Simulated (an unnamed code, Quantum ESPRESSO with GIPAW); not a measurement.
# NMR of Pb3SrH16O12, a substituted supercell of SrH4O3

The structure was built from a prototype and need not be the compound's stable phase.

Which local units give which NMR lines? A small periodic model is made and every site computed. The system is Pb3SrH16O12, made from SrH4O3: 3 of 4 Sr replaced by Pb at random.

## (1) DFT relaxation

Shieldings move by ppm for hundredths of an ångström, so the atoms must first be relaxed by DFT. Cell and atoms are free. D3 dispersion is added for the weak contacts.

This step: DFT, PBE-D3(BJ), plane waves, PAW, scalar-relativistic, relaxation; PAW set soft_1 (unnamed code).

Input file input.yaml:

```yaml
crystal:
  lattice:
    - [7.33236, 0.0, 0.0]
    - [0.0, 6.625286, 0.0]
    - [-0.00256, 0.0, 6.126264]
  atoms:
    - { symbol: Pb, position: [0.006317, 0.254267, 0.625539] }
    - { symbol: Pb, position: [0.497851, 0.254793, 0.626898] }
    - { symbol: Pb, position: [0.993216, 0.748022, 0.368696] }
    - { symbol: Sr, position: [0.498903, 0.747095, 0.362926] }
    - { symbol: H, position: [0.248222, 0.103674, 0.30029] }
    - { symbol: H, position: [0.758029, 0.107967, 0.295708] }
    - { symbol: H, position: [0.250003, 0.593677, 0.694947] }
    - { symbol: H, position: [0.744474, 0.602589, 0.704845] }
    - { symbol: H, position: [0.261075, 0.097818, 0.960436] }
    - { symbol: H, position: [0.7612, 0.093451, 0.960974] }
    - { symbol: H, position: [0.244849, 0.59608, 0.025583] }
    - { symbol: H, position: [0.751246, 0.601076, 0.031576] }
    - { symbol: H, position: [0.397742, 0.327039, 0.125278] }
    - { symbol: H, position: [0.893772, 0.328853, 0.118254] }
    - { symbol: H, position: [0.102004, 0.319859, 0.130885] }
    - { symbol: H, position: [0.601129, 0.328665, 0.120535] }
    - { symbol: H, position: [0.099181, 0.834806, 0.877438] }
    - { symbol: H, position: [0.603298, 0.831126, 0.874797] }
    - { symbol: H, position: [0.39637, 0.829383, 0.877609] }
    - { symbol: H, position: [0.894569, 0.824642, 0.882816] }
    - { symbol: O, position: [0.24564, 0.031202, 0.430766] }
    - { symbol: O, position: [0.755117, 0.029913, 0.43614] }
    - { symbol: O, position: [0.24959, 0.531973, 0.567529] }
    - { symbol: O, position: [0.746612, 0.545079, 0.568853] }
    - { symbol: O, position: [0.258448, 0.240426, 0.938557] }
    - { symbol: O, position: [0.749139, 0.235824, 0.946699] }
    - { symbol: O, position: [0.247335, 0.747895, 0.049596] }
    - { symbol: O, position: [0.749907, 0.743081, 0.048357] }
    - { symbol: O, position: [0.998754, 0.368932, 0.215085] }
    - { symbol: O, position: [0.498909, 0.386735, 0.203968] }
    - { symbol: O, position: [0.494517, 0.875495, 0.784644] }
    - { symbol: O, position: [0.001495, 0.869849, 0.780594] }
kpoints:
  mp_grid: { grid: [2, 2, 2] }
scf:
  occupations: { method: fermi_dirac, width: 0.05 }
hamiltonian:
  xc: pbe
  dispersion: d3bj
  pseudopotentials: { kind: paw, paw: { folder: soft_1 } }
output:
  forces: true
  stress: true
relax:
  f_tol: 0.03
  max_steps: 100
  escape_saddle: false
  cell: { stress_tol: 0.3, fix: [] }
```

Started as:

```console
$ dft run input.yaml --threads 4 --pin off --max-ram 14336MiB --backend cpu --events-out ev --progress --plain --runs-dir out
```

Numbers of over 12 decimals in the logs are rounded to 6 here.

The log of the run:

```text
Engine: dft, aarch64-unknown-linux-gnu
Pseudopotentials: kind: paw
Pseudopotential: Pb, paw, valence charge 14, recommended cutoff 420 eV (normal), soft_1/Pb.paw
Pseudopotential: Sr, paw, valence charge 10, recommended cutoff 420 eV (normal), soft_1/Sr.paw
Pseudopotential: H, paw, valence charge 1, recommended cutoff 420 eV (normal), soft_1/H.paw
Pseudopotential: O, paw, valence charge 6, recommended cutoff 420 eV (normal), soft_1/O.paw
Functional definition: PBE
  parameter kappa = 0.804
  parameter beta = 0.066725
  exchange = pbe_x(kappa = kappa, mu = beta*pi^2/3)
  correlation = pbe_c(beta = beta)
Crystal: 32 atoms, lattice volume = 297.608 Å³
Basis set: ecut = 420 eV, 5803 PW (Γ), exchange–correlation on 100×90×90 points (8 copies of the dense FFT grid, shifted against one another)
Bands: 102, of which v1, the nominal top of the filled ones, is band 70 counted from 1 (69 counted from 0)
Symmetry: 1 space group operations
Space group: P1 (ITA 1), of the structure as read, at distance tolerance 6.7e-5 Å
k-points: 8
Non-local potential: Pb, projectors of the file, l = 0: 2, l = 1: 2, l = 2: 2, l = 3: 1
Non-local potential: Sr, projectors of the file, l = 0: 3, l = 1: 2, l = 2: 2
Non-local potential: H, projectors of the file, l = 0: 2, l = 1: 1
Non-local potential: O, projectors of the file, l = 0: 2, l = 1: 2, l = 2: 1
PAW form: soft (Blöchl's): semilocal exchange-correlation on the pseudo side does not see the compensation charge
PAW one-centre angular grid: Pb, 590 points (default); XC on 64 Gauss nodes
PAW one-centre angular grid: Sr, 110 points (default); XC on 64 Gauss nodes
PAW one-centre angular grid: H, 110 points (default); XC on 64 Gauss nodes
PAW one-centre angular grid: O, 110 points (default); XC on 64 Gauss nodes
Initial density: superposition of atomic densities (chi_scale 0.1, normalization cell, long waves kept (reshape's long-wave potential 0.16 eV rms))
Initial wavefunctions: pseudopotential atomic-orbital guess
Functional: x = pbe(κ = 0.804, μ = 0.219515), c = pbe(β = 0.066725)
SCF iter   1: F=—  HF=-46352.105982 eV  |F-HF|=—  |Δ(HF+E_count)|=         —  Δρ=9.34e-2  dr2=2.96e1  ethr=3.10e-3  ⟨swp⟩=8.8  Hψ=4629  notcnv=0  defer=38
preconditioner: auto → Resta (q_TF=auto, 2.406 Å⁻¹)  ε∞=3.0  [insulator: Δε(μ)=3.473 eV  Ē_g=18.102 eV  σ=0.050 eV  W_gap=1.00  n_scr=72 (ndim 8)  ℏωp=25.3 eV  f_vac=0.001  D(μ)=0.00/eV (n_scr^D=0)  ε∞_Penn≈3.0]
SCF iter   2: F=—  HF=-46345.329500 eV  |F-HF|=—  |Δ(HF+E_count)|=    6.78e0  Δρ=4.25e-2  dr2=7.43e0  ethr=3.10e-3  ⟨swp⟩=3.0  Hψ=1590  notcnv=0  defer=213
SCF iter   3: F=—  HF=-46343.284952 eV  |F-HF|=—  |Δ(HF+E_count)|=    2.04e0  Δρ=9.40e-3  dr2=3.94e-1  ethr=3.10e-3  ⟨swp⟩=4.0  Hψ=2225  notcnv=0  defer=198
SCF iter   4: F=—  HF=-46343.267590 eV  |F-HF|=—  |Δ(HF+E_count)|=   1.74e-2  Δρ=2.77e-3  dr2=2.16e-2  ethr=2.81e-4  ⟨swp⟩=3.0  Hψ=1012  notcnv=0  defer=198
SCF iter   5: F=—  HF=-46343.283145 eV  |F-HF|=—  |Δ(HF+E_count)|=   1.56e-2  Δρ=7.77e-4  dr2=1.81e-3  ethr=1.55e-5  ⟨swp⟩=2.2  Hψ=1520  notcnv=0  defer=201
SCF iter   6: F=—  HF=-46343.284614 eV  |F-HF|=—  |Δ(HF+E_count)|=   1.47e-3  Δρ=2.04e-4  dr2=1.22e-4  ethr=1.29e-6  ⟨swp⟩=2.1  Hψ=1220  notcnv=0  defer=201
SCF iter   7: F=—  HF=-46343.284819 eV  |F-HF|=—  |Δ(HF+E_count)|=   2.04e-4  Δρ=4.85e-5  dr2=6.39e-6  ethr=8.72e-8  ⟨swp⟩=2.6  Hψ=1203  notcnv=0  defer=201
SCF iter   8: F=—  HF=-46343.284659 eV  |F-HF|=—  |Δ(HF+E_count)|=   1.59e-4  Δρ=1.42e-5  dr2=5.35e-7  ethr=4.57e-9  ⟨swp⟩=2.8  Hψ=1251  notcnv=0  defer=201
SCF iter   9: F=-46343.284660 eV  HF=-46343.284660 eV  |F-HF|=3.49e-9  |Δ(HF+E_count)|=   7.90e-7  Δρ=5.69e-6  dr2=7.13e-8  ethr=7.14e-11  ⟨swp⟩=6.2  Hψ=3043  notcnv=0
SCF 1 converged in 9 iterations: F = -46343.284660 eV  dr2 = 7.13e-8
[... from here on, the SCF cycles and remarks between the steps are left out, and one step in 2 is shown ...]
[...]
Free energy (F): -46344.335990 eV
Harris-Foulkes:  -46344.335990 eV  (|F-HF|=1.54e-8)
Internal energy: -46344.335990 eV  (E = F + TS)
E sigma→0 (E₀):  -46344.335990 eV
Fermi energy:    6.049248 eV
--- Per-component energies (eV) ---
  E_band       = -722.865013
  E_kinetic    = 3351.815207
  E_local      = -9108.656953  (includes V_loc(G=0)·N_el)
  E_nonlocal   = 1789.982780
  E_hartree    = 3231.524761
  E_xc         = -1798.265621
  E_vxc        = -1853.109673  (∫ρ·V_xc dr)
  E_paw        = -35822.079542  (= ΣΔE_a)
  E_vpaw       = -1365.936184  (= ΣTr[D̂ρ^β])
  E_aug_tail   = -0.005994  (compensation charges beyond the density's cutoff)
  E_ewald      = -7985.330501
  E_disp       = -3.320127  (pairwise vdW)
  E_smearing   = -0.000000  (= −TS)
  E_closure    = -0.000000  (closes the sum)
  Σ components = -46344.335990   (vs F -46344.335990, Δ=0.00e0)
--- Forces (eV/Å), atoms counted from 1 ---
  atom   1  Pb    -0.00662005     0.00333820    -0.01149256
  atom   2  Pb     0.00721807     0.00651704    -0.00527149
  atom   3  Pb    -0.00635889    -0.00875335     0.00071828
  atom   4  Sr     0.00354054    -0.01822281    -0.00621059
  atom   5  H     -0.00050911     0.01064938     0.00038291
  atom   6  H      0.00264516     0.00943526     0.00432149
  atom   7  H      0.00363673    -0.00013148     0.00160773
  atom   8  H     -0.00190848    -0.00096766     0.00139933
  atom   9  H      0.00255839    -0.01953161    -0.00451424
  atom  10  H     -0.00155124    -0.01350339    -0.00664204
  atom  11  H      0.00453289    -0.01289623    -0.00055750
  atom  12  H     -0.00459736    -0.00821161    -0.00032950
  atom  13  H      0.00402330    -0.00081924     0.00917428
  atom  14  H     -0.00922777    -0.00315296     0.00468110
[...]
atom  28  O      0.00372405     0.00523855     0.00813373
  atom  29  O      0.00274559     0.00499196    -0.00787794
  atom  30  O     -0.00181642     0.01002781    -0.00755305
  atom  31  O      0.00078545    -0.01170691     0.02139759
  atom  32  O      0.00342797    -0.00300176     0.00133466
  max |Σ_I F_I| component: 9.13e-6 eV/Å
--- Stress (GPa, compression-positive) ---
        0.066334      -0.000596       0.005815
       -0.000596       0.005924       0.012100
        0.005815       0.012100       0.041698
  P = ⅓ Tr σ = 0.0380 GPa (0.380 kbar)
--- Relaxed structure (13 steps of the walk, 12 accepted, 2 SCFs on fresh bases) ---
  F+E_penalty+E_count = -46344.33598988 eV   max|allowed force component| = 2.140e-2 eV/Å   (the final SCF, on the basis selected at the relaxed cell)
  cell:  # Å, volume = 310.8639 Å³
    - [7.578136, -0.00186414, 0.000877744]
    - [-0.00168438, 6.629099, 0.00974469]
    - [-0.00191245, 0.00901136, 6.188058]
  atoms:
    - { symbol: Pb, position: [0.00155519, 0.240857, 0.635852] }
    - { symbol: Pb, position: [0.501208, 0.244216, 0.628947] }
    - { symbol: Pb, position: [0.999576, 0.737307, 0.360186] }
    - { symbol: Sr, position: [0.499707, 0.750464, 0.359333] }
    - { symbol: H, position: [0.258275, 0.117350, 0.308299] }
    - { symbol: H, position: [0.741599, 0.117535, 0.307699] }
    - { symbol: H, position: [0.236499, 0.613465, 0.683210] }
    - { symbol: H, position: [0.763112, 0.613180, 0.683214] }
    - { symbol: H, position: [0.243744, 0.089950, 0.985036] }
    - { symbol: H, position: [0.756070, 0.090271, 0.985005] }
    - { symbol: H, position: [0.264552, 0.599543, 0.018392] }
    - { symbol: H, position: [0.735347, 0.598847, 0.018364] }
    - { symbol: H, position: [0.396726, 0.324724, 0.122951] }
    - { symbol: H, position: [0.896159, 0.323601, 0.125408] }
    - { symbol: H, position: [0.103903, 0.323349, 0.125197] }
    - { symbol: H, position: [0.602854, 0.324867, 0.122969] }
    - { symbol: H, position: [0.104606, 0.817395, 0.882688] }
    - { symbol: H, position: [0.602614, 0.825541, 0.863587] }
    - { symbol: H, position: [0.397620, 0.825926, 0.863579] }
    - { symbol: H, position: [0.895091, 0.817393, 0.882627] }
    - { symbol: O, position: [0.271699, 0.045690, 0.445288] }
    - { symbol: O, position: [0.727856, 0.045460, 0.444407] }
    - { symbol: O, position: [0.236438, 0.548337, 0.542260] }
    - { symbol: O, position: [0.762700, 0.548457, 0.542057] }
    - { symbol: O, position: [0.245679, 0.236110, 0.969613] }
    - { symbol: O, position: [0.753883, 0.236452, 0.969772] }
    - { symbol: O, position: [0.261394, 0.744942, 0.039193] }
    - { symbol: O, position: [0.738500, 0.744234, 0.039402] }
    - { symbol: O, position: [1.000138, 0.375132, 0.215767] }
    - { symbol: O, position: [0.499776, 0.381136, 0.208852] }
    - { symbol: O, position: [0.500184, 0.869084, 0.767319] }
    - { symbol: O, position: [-0.000150316, 0.860470, 0.790348] }
[key lines of the parts left out:]
SCF converged after 4 iterations
```

Elapsed: 62 s, on 4 threads of Arm Neoverse V1, shared host; peak memory 0.99 GiB.

Step by step:

| step | energy less that of the first step (eV) | largest force component (eV/Å) | pressure (GPa) | volume (Å³) |
| --- | --- | --- | --- | --- |
| 1 | 0.0000 | 5.5732 | 5.54 | 297.61 |
| 2 | -0.4537 | 1.6191 | -2.15 | 320.45 |
| 3 | -0.8761 | 0.3394 | 0.17 | 306.71 |
| 4 | -0.9126 | 0.2042 | 0.14 | 307.96 |
| 5 | -0.9481 | 0.1340 | -0.02 | 308.83 |
| 6 | -0.9727 | 0.1112 | 0.13 | 308.91 |
| 7 | -0.9817 | 0.1579 | -0.51 | 311.06 |
| 8 | -0.9985 | 0.0901 | 0.15 | 309.38 |
| 9 | -1.0030 | 0.0517 | 0.07 | 309.79 |
| 10 | -0.9899 | 0.3059 | -0.10 | 309.95 |
| 11 | -1.0057 | 0.0260 | -0.02 | 310.08 |
| 12* | -1.0502 | 0.0268 | 0.18 | 310.08 |
| 13 | -1.0495 | 0.0353 | -0.01 | 310.78 |
| 14 | -1.0492 | 0.0211 | 0.03 | 310.86 |
| 15* | -1.0513 | 0.0214 | 0.04 | 310.86 |

Relaxation steps marked * repeat the geometry before them on a plane-wave basis chosen anew for their cell, so energy and pressure can jump there. Relaxation step 10 was tried and not accepted.

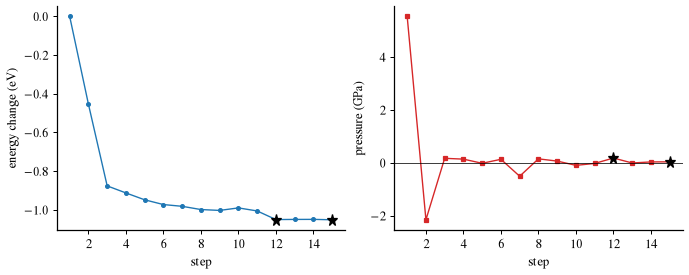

Energy and pressure along the relaxation. Stars mark steps on a basis chosen anew.

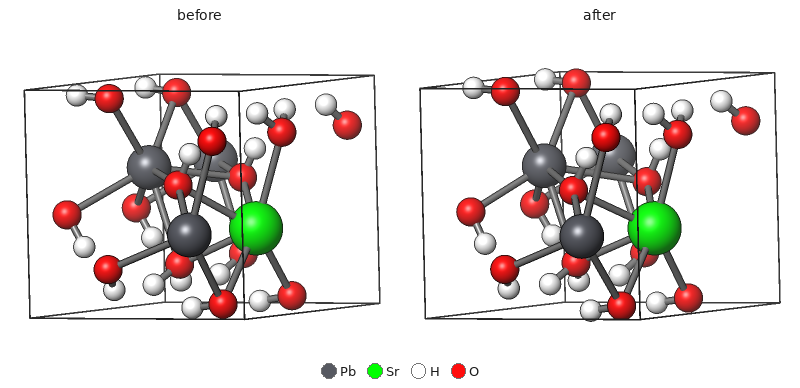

Before and after, at one scale.

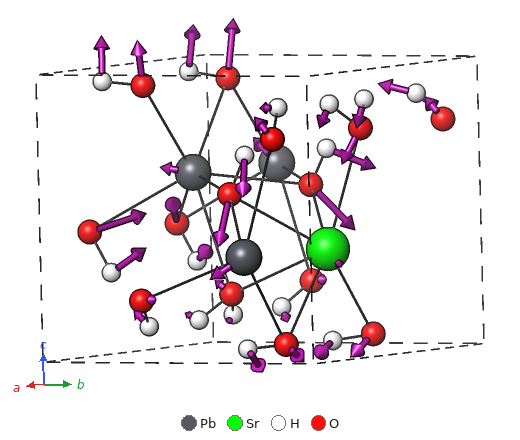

Displacements in the relaxation, exaggerated, measured against the changing cell; the longest in the cell stands for 0.24 Å. Some periodic images of atoms are drawn too.

| cell as run | before | after | change |
| --- | --- | --- | --- |
| a (Å) | 7.332 | 7.578 | +3.4 % |
| b (Å) | 6.625 | 6.629 | +0.1 % |
| c (Å) | 6.126 | 6.188 | +1.0 % |
| α (°) | 90.00 | 89.83 | -0.2 % |
| β (°) | 90.02 | 90.01 | -0.0 % |
| γ (°) | 90.00 | 90.03 | +0.0 % |
| volume (Å³/atom) | 9.30 | 9.71 | +4.5 % |

The atoms that moved most (Å, as changes of fractional coordinates times the final cell):

| atom | dx | dy | dz | length |
| --- | --- | --- | --- | --- |
| O21 | 0.197 | 0.096 | 0.090 | 0.237 |
| O22 | -0.207 | 0.103 | 0.051 | 0.237 |
| O25 | -0.097 | -0.028 | 0.192 | 0.217 |
| O23 | -0.100 | 0.108 | -0.156 | 0.215 |
| H9 | -0.131 | -0.052 | 0.152 | 0.208 |
| O24 | 0.122 | 0.022 | -0.166 | 0.207 |
| H8 | 0.141 | 0.070 | -0.134 | 0.207 |
| H7 | -0.102 | 0.131 | -0.072 | 0.181 |

The relaxed structure:

```xyz
32
Lattice="7.5781 -0.0019 0.0009 -0.0017 6.6291 0.0097 -0.0019 0.0090 6.1881" Properties=species:S:1:pos:R:3 pbc="T T T"
Pb    0.0102    1.6024    3.9370
Pb    3.7966    1.6237    3.8948
Pb    7.5730    4.8891    2.2369
Sr    3.7849    4.9772    2.2313
H     1.9565    0.7802    1.9091
H     5.6192    0.7805    1.9059
H     1.7899    4.0724    4.2339
H     5.7806    4.0696    4.2344
H     1.8451    0.6047    6.0965
H     5.7276    0.6059    6.0968
H     2.0038    3.9741    0.1199
H     5.5715    3.9686    0.1201
H     3.0057    2.1530    0.7643
H     6.7904    2.1446    0.7800
H     0.7866    2.1444    0.7780
H     4.5677    2.1536    0.7646
H     0.7897    5.4263    5.4702
H     4.5636    5.4793    5.3525
H     3.0102    5.4822    5.3523
H     6.7801    5.4249    5.4705
O     2.0580    0.3064    2.7561
O     5.5149    0.3040    2.7511
O     1.7898    3.6394    3.3611
O     5.7779    3.6392    3.3603
O     1.8595    1.5735    6.0025
O     5.7108    1.5748    6.0040
O     1.9796    4.9382    0.2500
O     5.5951    4.9326    0.2517
O     7.5781    2.4869    1.3397
O     3.7863    2.5275    1.2965
O     3.7875    5.7672    4.7571
O    -0.0041    5.7113    4.8991
```

[end of part 1 of 3]

[Banner, clock, file and message-heading lines were taken out of the pw.x and gipaw.x logs.]

[Logs are printed without paths, hosts, clocks, repeated set-up lines and the standing remarks that a program may print on its own settings, such as how far it seeks lower states.]

[Hosts, paths, dates, database ids (printed as entryN), source tags and the programs' standing remarks are cut or masked in the printed files.]

[Where a shifted k mesh is named, it is that of the shielding runs; field gradients and relaxations by the unnamed code can have run on the unshifted mesh.]

[This study's Quantum ESPRESSO runs used a patched development version (8.0dev).]
